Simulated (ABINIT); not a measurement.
# The band structure of LiBr

LiBr in the hexagonal space group P6₃mc, a = 4.140 Å and c = 6.693 Å. The bands below were calculated in ABINIT with the LDA functional (a plane-wave cutoff of 898 eV). Dots are the computed points. Zero is the top of the valence band.

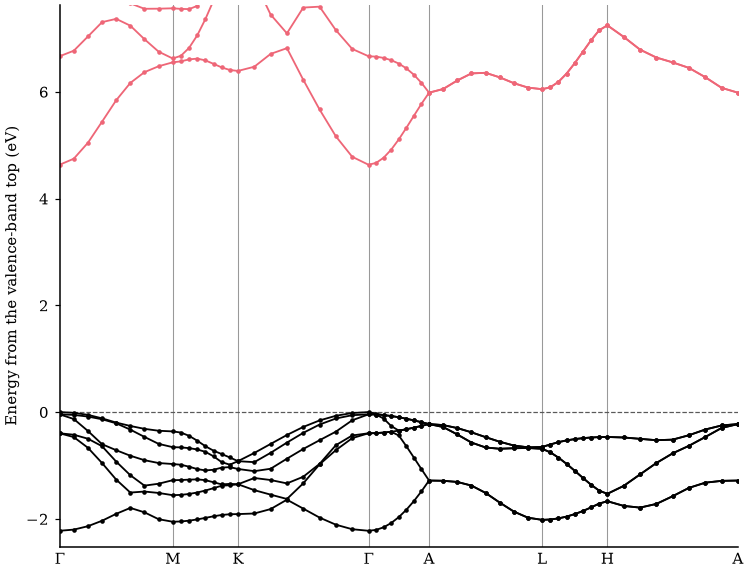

## Questions

1. Where on the path does the valence band peak?
2. Where does the lowest empty state lie?
3. Is the gap on this path direct, and how large is it?

## Answers

1. At Γ.
2. At Γ.
3. Direct, 4.63 eV.

Gaps from LDA tend to fall short of measured ones, often by a third or more. Spin–orbit coupling isn't included. This is not the usual form of LiBr, which has the space group Fm3̄m.

Wall times in the study that this comes from, which may hold more runs than are used here (ABINIT, LDA, LiBr, 4 atoms, cutoff 33 Ha), all on 4 MPI ranks of Intel Xeon Platinum 8259CL at 2.50GHz (Skylake/Cascade Lake), shared host:

| run | k-mesh | wall time |
| --- | --- | --- |
| SCF | 6×6×4 | 45 s |
| bands | – | 66 s |

Each time is that of one step. Some steps read the files of earlier runs, which need not all be listed here.
